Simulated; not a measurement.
# How many bands does the GW gap of AgCSO3F3 (R-3) need?, part 2 of 2

How do accuracy and time trade against each other in G0W0 on AgCSO3F3 (R-3)?

G0W0 on PBE, plane waves, PAW; PAW set soft_1. Known limits of the many-body steps: not at the basis limit; d shell near the gap, gap tends to lie low; no spin-orbit coupling.

So far. Step 4 (1000 empty bands, screening to 140 eV): Against the run with 4×4×4 mesh, 465 empty bands, screening to 84 eV, PAW set soft_1 files, the gap moves by +0.04 eV.

In doubt: one-shot GW on d or f shells is unsure (steps 2, 3, 4, 5), so the values of those runs are not to be relied on.

### 5. Changing the k mesh: 2×2×2 mesh, 465 empty bands, screening to 84 eV, PAW set soft_1 files

A second mesh at equal bands and cutoff isolates the sampling error. Bands and cutoff differ from the step before, so it is read against an earlier run that matches them.

Input file input.yaml:

```yaml
crystal:
  lattice:
    - [2.656, 1.533442315, 10.8866666667]
    - [-2.656, 1.533442315, 10.8866666667]
    - [0.0, -3.0668846299, 10.8866666667]
  atoms:
    - { symbol: Ag, position: [0.664832546, 0.664832546, 0.664832546] }
    - { symbol: Ag, position: [0.335167454, 0.335167454, 0.335167454] }
    - { symbol: C, position: [0.116461507, 0.116461507, 0.116461507] }
    - { symbol: C, position: [0.883538493, 0.883538493, 0.883538493] }
    - { symbol: S, position: [0.0590977777, 0.0590977777, 0.0590977777] }
    - { symbol: S, position: [0.9409022223, 0.9409022223, 0.9409022223] }
    - { symbol: O, position: [0.7831085878, 0.0394715722, 0.3215094394] }
    - { symbol: O, position: [0.3215094394, 0.7831085878, 0.0394715722] }
    - { symbol: O, position: [0.0394715722, 0.3215094394, 0.7831085878] }
    - { symbol: O, position: [0.2168914122, 0.9605284278, 0.6784905606] }
    - { symbol: O, position: [0.6784905606, 0.2168914122, 0.9605284278] }
    - { symbol: O, position: [0.9605284278, 0.6784905606, 0.2168914122] }
    - { symbol: F, position: [0.348794923, 0.1646414406, 0.8767344618] }
    - { symbol: F, position: [0.8767344618, 0.348794923, 0.1646414406] }
    - { symbol: F, position: [0.1646414406, 0.8767344618, 0.348794923] }
    - { symbol: F, position: [0.651205077, 0.8353585594, 0.1232655382] }
    - { symbol: F, position: [0.1232655382, 0.651205077, 0.8353585594] }
    - { symbol: F, position: [0.8353585594, 0.1232655382, 0.651205077] }
kpoints:
  mp_grid: { grid: [2, 2, 2] }
hamiltonian:
  xc: pbe
  pseudopotentials: { kind: paw, paw: { folder: soft_1 } }
scf:
  occupations: { method: fixed }
gw:
  n_empty_bands: 465
  ecut_chi: 84
  qp_bands: [v4, c4]
  qp_kpoints: band_edges
  screening: { model: contour_deformation }
```

The run is started by

```
dft run input.yaml --threads 2 --pin off --max-ram 92160MiB --backend cuda --events-out ev --progress --plain --runs-dir out --devices 1 --max-vram 13GiB
```

Numbers of over 12 decimals in the logs are rounded to 6 here.

Log:

```text
GPUs: using 1 of 1 available (devices: 1).
[...]
GPU FFT provider: cuFFT
GPU libraries: cuBLAS 13.8.2, cuFFT 12.4.0, cuSOLVER 12.3.4
Crystal: 18 atoms, lattice volume = 266.037 Å³
Basis set: ecut = 420 eV, 5167 PW (Γ)
Bands: 86, of which v1, the nominal top of the filled ones, is band 68 counted from 1 (67 counted from 0)
Symmetry: 6 space group operations
[...]
k-points: 4 of 8
[...]
0    72      9.1749    -9.9361    -4.1503   -15.8417  0.8187    10.9719    10.9301  root
[...]
3    69      5.5899   -10.7620    -3.4783   -15.4815  0.8306     6.8432     6.8310  root
     3    70      8.5100    -6.8211    -3.5609   -11.6151  0.8508     9.7648     9.7431  root
     3    71      8.9574    -9.9770    -3.9941   -15.7238  0.8243    10.7486    10.7100  root
     3    72      9.0222    -9.3050    -3.6920   -14.7158  0.8291    10.7758    10.7410  root
[key lines of the parts left out:]
SCF converged after 10 iterations
Free energy (F): -25732.323077 eV
Fermi energy:    2.755599 eV
```

It took 18 s on 1 × NVIDIA H100 80GB HBM3 (shared by 6 runs) with 2 threads of AMD EPYC 7R13 (Zen 3), shared host; peak memory 1.6 GiB.

Numbers from this step:

| Property | Result |
| --- | --- |
| bands summed | 533 |
| RPA ε∞ on this mesh (eigenvalues) | 2.302, 2.510, 2.510 |
| plane waves in the screening matrix | 443 |
| G0W0 gap on the mesh | 5.339 eV |
| k of the valence top | 0, -0.5, -0.5 |
| k of the conduction bottom | 0, 0, 0 |
| starting gap on the mesh | 2.812 eV |
| least direct G0W0 gap on the computed points | 6.048 eV |

Against the run with 4×4×4 mesh, 465 empty bands, screening to 84 eV, PAW set soft_1 files, the gap moves by +0.13 eV. A band edge is found at another k point on this mesh.

### 6. Convergence and cost

Times are wall times on 1 × NVIDIA H100 80GB HBM3 (shared by 6 runs) with 2 threads of AMD EPYC 7R13 (Zen 3), shared host, good to a factor of about two.

| mesh | files | frequency | bands summed | cutoff (eV) | start (eV) | G0W0 (eV) | time | host memory (GiB) |
| --- | --- | --- | --- | --- | --- | --- | --- | --- |
| 4×4×4 | PAW set soft_1 | contour deformation | 232 | 42 | 2.792 | 5.425 | 92 s | 1.6 |
| 4×4×4 | PAW set soft_1 | contour deformation | 533 | 84 | 2.792 | 5.208 | 4.3 min | 2.7 |
| 4×4×4 | PAW set soft_1 | contour deformation | 1068 | 140 | 2.792 | 5.248 | 6.1 min | 5.5 |
| 2×2×2 | PAW set soft_1 | contour deformation | 533 | 84 | 2.812 | 5.339 | 18 s | 1.6 |

The parts of the quasiparticle energy at the two band edges (eV; QP = start + Σx + Σc − Vxc):

| run | edge | start | Σx | Σc | Vxc | Z | QP |
| --- | --- | --- | --- | --- | --- | --- | --- |
| 232 bands | valence top | 2.77 | -32.38 | 4.84 | -26.37 | 0.79 | 1.61 |
| 232 bands | conduction bottom | 5.56 | -10.70 | -3.26 | -15.42 | 0.84 | 7.03 |
| 533 bands | valence top | 2.77 | -32.38 | 4.78 | -26.37 | 0.78 | 1.55 |
| 533 bands | conduction bottom | 5.56 | -10.70 | -3.53 | -15.42 | 0.83 | 6.75 |
| 1068 bands | valence top | 2.77 | -32.38 | 4.58 | -26.37 | 0.78 | 1.35 |
| 1068 bands | conduction bottom | 5.56 | -10.70 | -3.69 | -15.42 | 0.83 | 6.59 |

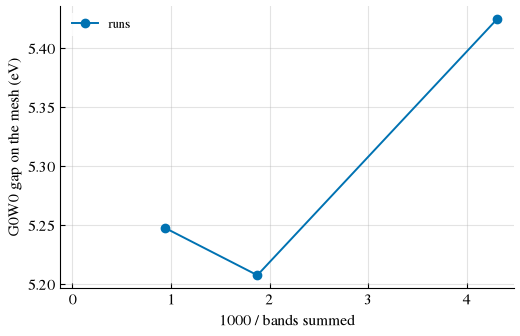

The gap against one over the number of bands.

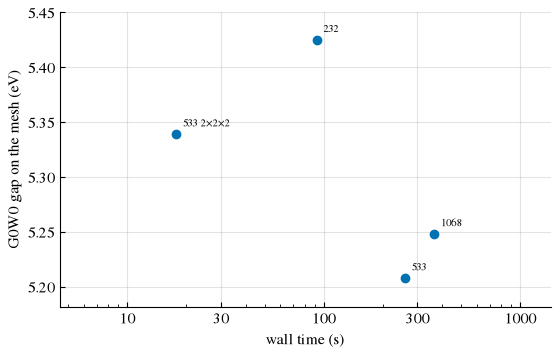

Result against wall time.

### 7. Summary of results

```
232 bands, 42 eV   : 5.425 eV
533 bands, 84 eV   : 5.208 eV
1068 bands, 140 eV : 5.248 eV
mesh and start     : 4×4×4, PBE
```

**Reading.** From 232 to 1068 bands the gap moves by −0.18 eV while the time grows 4.0-fold. Σc changes by −0.26 eV at the valence top and −0.44 eV at the conduction bottom, so the levels themselves move more than the gap between them. The gap turns back along the series, so no limit is drawn from it. On the 2×2×2 mesh in place of 4×4×4 the gap differs by +0.13 eV, of which +0.02 eV is already in the start. The 4×4×4 mesh misses a band edge: over a band path and its finer mesh (run apart) the PBE gap is 2.69 eV, so the G0W0 gap over the zone may lie about 0.10 eV below its value on the mesh. A d shell, filled or nearly so, lies near the gap. One-shot GW converges very slowly in bands there, not always from below, and on a semilocal start the gap tends to come out low; starts rich in exact exchange can overshoot instead. The many-body steps are scalar-relativistic: spin-orbit coupling is not in them.

[Paths, hosts, dates, memory and timing lines, banners, echoed tables and standing remarks are left out of the program output.]

[Logs are printed without paths, hosts, clocks, repeated set-up lines and the standing remarks that a program may print on its own settings, such as how far it seeks lower states.]

[Runs of the session that timed out or met a known fault of the program may be left out.]

[Cells called generated may have been cut or substituted from an entry of the Crystallography Open Database or the Materials Project.]

[Hosts, paths, dates, database ids (printed as entryN), source tags and the programs' standing remarks are cut or masked in the printed files.]
